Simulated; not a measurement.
# Si_In in In2O3 (R-3c), charge −1, part 2 of 2

How does the lattice of In2O3 (R-3c) respond to Si_In at charge −1, and which states lie at the filling edge? The model is a cell of 80 host atoms with 1 In taken out and 1 Si put in.

Plane-wave PAW DFT, r2SCAN; relaxation and single points of a defect supercell at fixed charge in a uniform background.

So far: Set-up; Geometry, r2SCAN.

**2. Geometry, r2SCAN (continued)**

Level of this step: plane-wave PAW DFT, r2SCAN; relaxation of all atoms of a defect supercell at fixed charge in a uniform background; PAW set soft_1.

The steps of the relaxation:

```csv
step,energy less that of the first step (eV),largest force component (eV/Å)
1,0.0000,2.7818
2,-3.0789,2.2273
3,-4.5920,0.4584
4,-4.8323,1.2295
5,-4.9241,0.2172
6,-4.9279,0.0598
7,-4.9297,0.0141
```

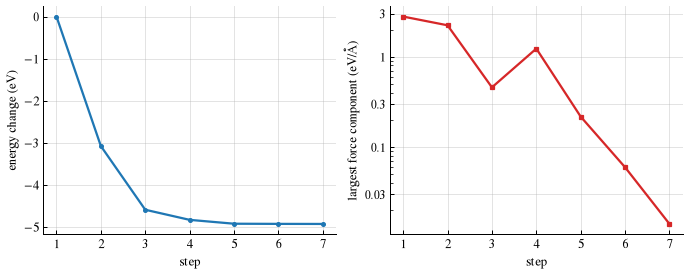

Energy and largest force along the relaxation.

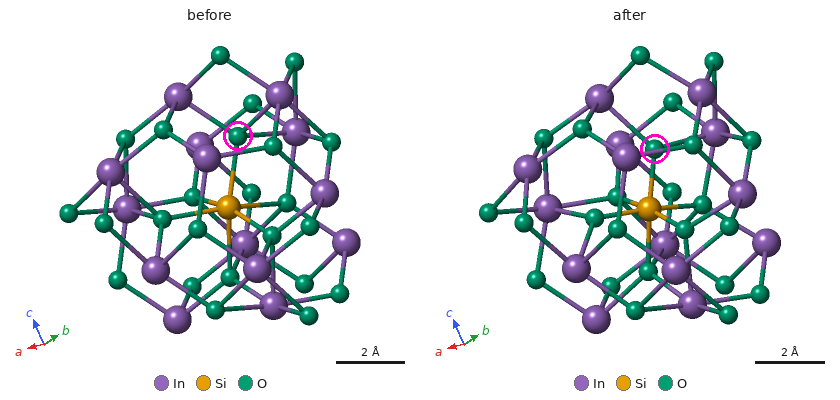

Before and after: the atoms that start within 5 Å of the centre. O19, which moves most, is ringed if it is among them.

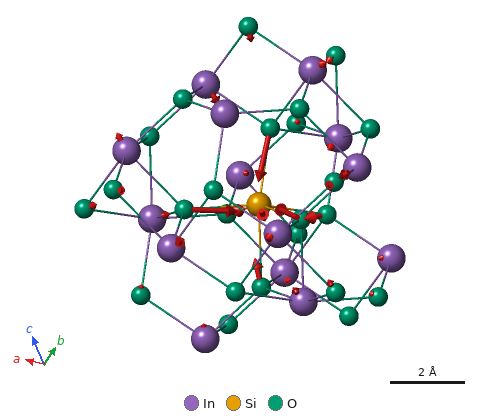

Displacements in the relaxation from the typed sites near the centre, exaggerated, the mean shift taken out; the longest in the cell stands for 0.42 Å.

The atoms that moved most (Å, from the sites as typed, ahead of the random displacement, the mean shift of all atoms taken out):

```csv
atom,dx,dy,dz,length
O19,0.247,0.285,-0.186,0.421
O28,0.124,-0.357,-0.186,0.421
O50,-0.371,0.071,-0.186,0.421
O45,-0.037,-0.157,0.112,0.196
O27,0.154,0.047,0.111,0.196
O16,-0.118,0.110,0.111,0.196
Si2,0.000,0.000,-0.159,0.159
In11,-0.019,0.102,-0.060,0.119
```

The largest force component ends at 0.0141 eV/Å, within the tolerance of 0.02 eV/Å. The energy fell by 4.93 eV, counted from the randomly displaced start.

Neighbours of Si2 at the end:

```csv
atom,distance (Å)
O19,1.781
O28,1.781
O50,1.781
O45,1.962
O16,1.963
O27,1.963
In1,3.003
In64,3.153
In54,3.153
In34,3.153
```

**3. Single point**

The relaxed structure is kept and the sampling changed to a 2×2×2 shifted mesh. This run also reports how far each state near the gap is spread.

The sampling is now a 2×2×2 shifted mesh.

File qm1.point/input.yaml:

```yaml
crystal:
  checkpoint: "../qm1.relax.run"
  host: checkpoint
total_charge: -1
basis:
  ecutwfc: 500
  xc_grid: 2
hamiltonian:
  xc: r2scan
  pseudopotentials: { kind: paw, paw: { folder: soft_1 } }
kpoints:
  mp_grid: { grid: [2, 2, 2], shift: [0.5, 0.5, 0.5] }
scf:
  occupations: { method: fermi_dirac, width: 0.01 }
  max_iter: 100
output:
  forces: true
  eigenvalues: true
  charged_corrections:
    epsilon: [5.22, 5.22, 4.98]
    static_epsilon: [12.14, 12.14, 15.15]
    defect_position: [0.428533, 0.428533, 0.428533]
  eigenstates: { localisation: true }
  populations: true
  band_densities: [{ bands: [v1, v1] }, { bands: [c1, c1] }]
  write_density: true
  write_potential: true
  volumetric_format: npy
  elf: true
checkpoint:
  read: "../qm1.relax.run"
  write: "../qm1.point.run"
  compress: false
  write_wavefunctions: false
  write_every: 100000
```

Command:

```console
> dft run input.yaml --threads 4 --pin off --max-ram 15073MiB --backend cpu --events-out ev --progress --plain --runs-dir out
```

Numbers of over 12 decimals in the logs are rounded to 6 here.

Output:

```text
[...]
crystal.checkpoint: the structure is that of <dir>, a `relax` run, at its step 7: its result, under r2scan at a charge of -1 e; 80 atoms read, 0 with a starting moment; crystal.structure_sha256 for this input is
[...]
Crystal: 80 atoms, lattice volume = 1020.616 Å³
Basis set: ecut = 500 eV, 25859 PW (Γ), exchange–correlation on 180×180×180 points (8 copies of the dense FFT grid, shifted against one another)
Bands: 428, of which v1, the nominal top of the filled ones, is band 348 counted from 1 (347 counted from 0)
Symmetry: 1 space group operations
[...]
k-points: 4 of 8 (time reversal used)
[...]
Stability of the state it starts from, as read at its close in the unpolarized treatment: not read negative (Ritz values of 1 − χ₀K, real part plus size of imaginary part, from 1.1 to 1.4, by its mixing steps under no symmetry)
[...]
SCF iter   6: F=-201910.303233 eV  HF=-201910.303233 eV  |F-HF|=2.01e-9  |Δ(HF+E_count)|=   3.48e-8  Δρ=2.06e-6  dr2=3.39e-8  dr2_τ=3.04e-9  ethr=1.44e-11  ⟨swp⟩=8.2  Hψ=10586  notcnv=0
SCF 1 converged in 6 iterations: F = -201910.303233 eV  dr2 = 3.39e-8
[...]
SCF converged after 6 iterations
Free energy (F): -201910.303233 eV
[...]
Internal energy: -201910.303233 eV  (E = F + TS)
E sigma→0 (E₀):  -201910.303233 eV
Fermi energy:    11.762337 eV
[...]
--- Forces (eV/Å), atoms counted from 1 ---
  atom   1  In    -0.00008698     0.00006404    -0.00908730
  atom   2  Si     0.00030642    -0.00021684    -0.01114582
  [... 13 atoms left out ...]
  atom  16  O     -0.01347796     0.02791602     0.00653477
  [... 2 atoms left out ...]
  atom  19  O      0.00965952     0.01828579     0.00058268
  [... 7 atoms left out ...]
  atom  27  O      0.03006555    -0.00261533     0.00712086
  atom  28  O      0.01040109    -0.01788946     0.00078903
  [... 5 atoms left out ...]
  atom  34  In    -0.00381077    -0.00290709     0.01150980
  [... 10 atoms left out ...]
  atom  45  O     -0.01646611    -0.02518954     0.00617237
  [... 4 atoms left out ...]
  atom  50  O     -0.02194490     0.00014299     0.00077948
  [... 3 atoms left out ...]
  atom  54  In     0.00510807    -0.00226974     0.01171232
  [... 26 atoms left out ...]
  max |Σ_I F_I| component: 6.63e-4 eV/Å
[...]
F Makov-Payne    = n/a  (the rows are of the electrons' constant alone; dft place-levels tells what screens the charge)
[...]
--- Band table (eV) ---
[...]
[... further k-points left out ...]
--- Löwdin populations: 80 sites ---
  site symbol       q [e]
     0     In     11.7729
     1     Si      2.4134
  [... 13 atoms left out ...]
    15      O      6.7661
  [... 2 atoms left out ...]
    18      O      6.7758
  [... 7 atoms left out ...]
    26      O      6.7661
    27      O      6.7758
  [... 5 atoms left out ...]
    33     In     11.7787
  [... 10 atoms left out ...]
    44      O      6.7660
  [... 4 atoms left out ...]
    49      O      6.7758
  [... 3 atoms left out ...]
    53     In     11.7787
  [... 26 atoms left out ...]
  spilling = 0.003834 (of n_electrons = 696.000000)
--- Band densities, each state counted as filled ---
  window                                       electrons  max residual (eV)  cut levels
  bands: [v1, v1]                               2.000000             2.2e-9           0
  bands: [c1, c1]                               2.000000             2.8e-5           0
```

Run time: 4.9 min. Hardware: 4 threads of Arm Neoverse V1, shared host; peak memory 9.4 GiB.

Under r2SCAN at a 2×2×2 shifted mesh the largest force component on this structure is 0.03 eV/Å.

States next to the filling edge at the first k-point, on the run's own zero (eigenstates.tsv). The participation number counts the atoms that a state is spread over, of 80; bands count from 0.

```csv
spin,band,energy (eV),occupation,participation,largest share on,share
both,342,8.284,2.00,39.5,O38,0.04
both,343,8.313,2.00,38.9,O20,0.05
both,344,8.358,2.00,31.7,O28,0.07
both,345,8.414,2.00,15.7,O28,0.12
both,346,8.417,2.00,14.5,O19,0.13
both,347,10.471,2.00,79.1,In71,0.02
both,348,12.279,0.00,78.8,In71,0.02
both,349,13.458,0.00,67.8,In11,0.03
both,350,13.527,0.00,70.7,In33,0.02
both,351,13.577,0.00,40.8,In71,0.10
both,352,13.642,0.00,54.6,In11,0.04
```

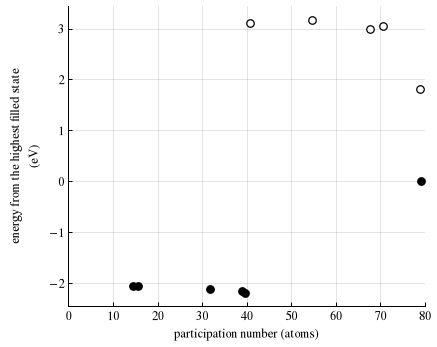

States next to the filling edge at the first k-point: energy against spread. Filled marks are occupied, open marks empty.

Under r2SCAN at the first k-point of a 2×2×2 shifted mesh, the highest filled state is spread over 79 of 80 atoms, and the lowest empty one, 1.81 eV above it, is spread over 79 of 80 atoms.

Valence electrons by atom (Löwdin), nearest atoms first, with the excess over far atoms of the same element, which can also hold differences between inequivalent host sites (the log counts sites from 0):

```csv
atom,distance from the centre (Å),electrons,excess
Si2,0.16,2.413,-
O19,1.71,6.776,-0.014
O50,1.71,6.776,-0.014
O28,1.71,6.776,-0.014
O16,2.07,6.766,-0.024
O27,2.07,6.766,-0.024
O45,2.07,6.766,-0.024
In1,3.16,11.773,-0.008
```

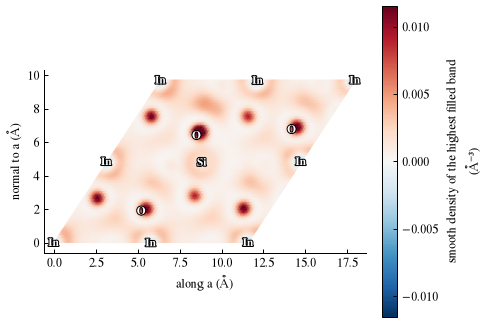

Smooth density of the highest filled band in the ac plane at fractional y = 0.429, through the centre, with atoms of Si and O and In within 0.45 Å of it.

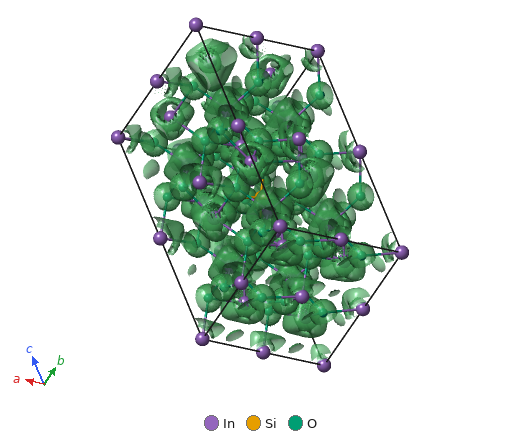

Surfaces of smooth density of the highest filled band = ±0.0027 Å⁻³, which hold about 50 % of the integral of its size. The two colours are the two signs. Bonds to atoms that aren't drawn are left out.

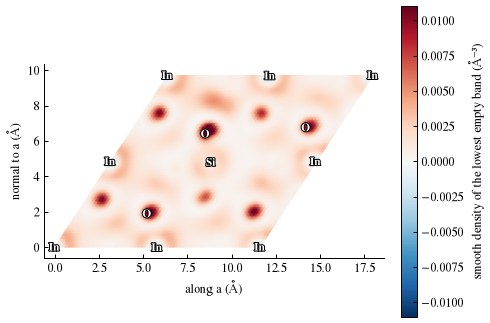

Smooth density of the lowest empty band in the ac plane at fractional y = 0.429, through the centre, with atoms of Si and O and In within 0.45 Å of it.

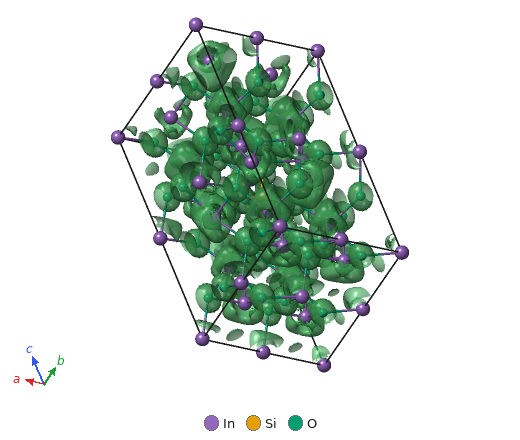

Surfaces of smooth density of the lowest empty band = ±0.0027 Å⁻³, which hold about 50 % of the integral of its size. The two colours are the two signs. Bonds to atoms that aren't drawn are left out.

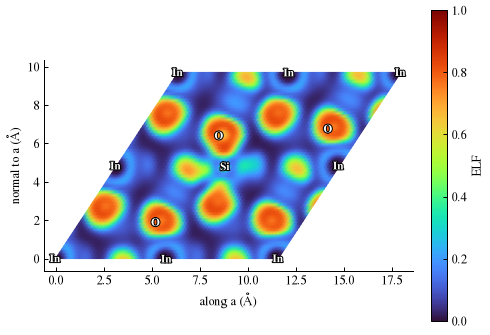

ELF in the ac plane at fractional y = 0.429, through the centre, with atoms of Si and O and In within 0.45 Å of it. It is the smooth field of the valence electrons, not physical close to the nuclei.

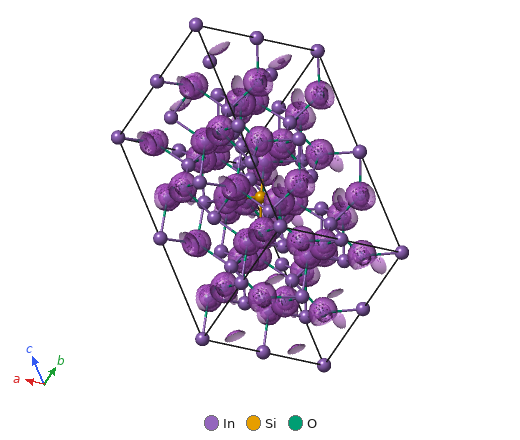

Surface of ELF = 0.77. Bonds to atoms that aren't drawn are left out.

**4. Summary of results**

| Quantity | Value |
| --- | --- |
| charge | −1 |
| total moment | none, the run has no spin polarisation |
| energy gained in the first finished relaxation of this state as set up | 4.93 eV, from the randomly displaced start |
| largest displacement from the ideal sites | 0.42 Å |
| neighbours of Si2 | O 1.78, O 1.78, O 1.78, O 1.96, O 1.96, O 1.96 Å |
| move of Si2 off its site | 0.16 Å |
| highest filled state at the first k-point | spread over 79 of 80 atoms |
| lowest empty state at the first k-point | 1.81 eV above it, spread over 79 of 80 atoms |

**Reading.** At charge −1 the cell relaxes by 4.93 eV from its start (a figure that depends in part on that start) in its first finished relaxation; after the last one (r2SCAN) atoms stand up to 0.42 Å from the ideal sites; at the first k-point the highest filled state is spread over 79 of 80 atoms and the lowest empty one lies 1.81 eV above it. The energy fell by 4.930 eV from the randomly displaced start; against the sites as typed, O19 ends farthest off, by 0.42 Å, once the mean shift is taken out. Limits: r2SCAN makes the gap too small and tends to spread out bound carriers; spin–orbit coupling, which can matter with heavy atoms, is left out.

[Logs are printed without paths, hosts, clocks, repeated set-up lines and the standing remarks that a program may print on its own settings, such as how far it seeks lower states.]

[Hosts, paths, dates, database ids (printed as entryN), source tags and the programs' standing remarks are cut or masked in the printed files.]

[A defect's name tells the site on which it was built; relaxed atoms can leave that site.]

[For some hosts the program warned that the k-mesh of the response run may be too coarse for force constants and the static dielectric constant; such warnings are not shown here.]
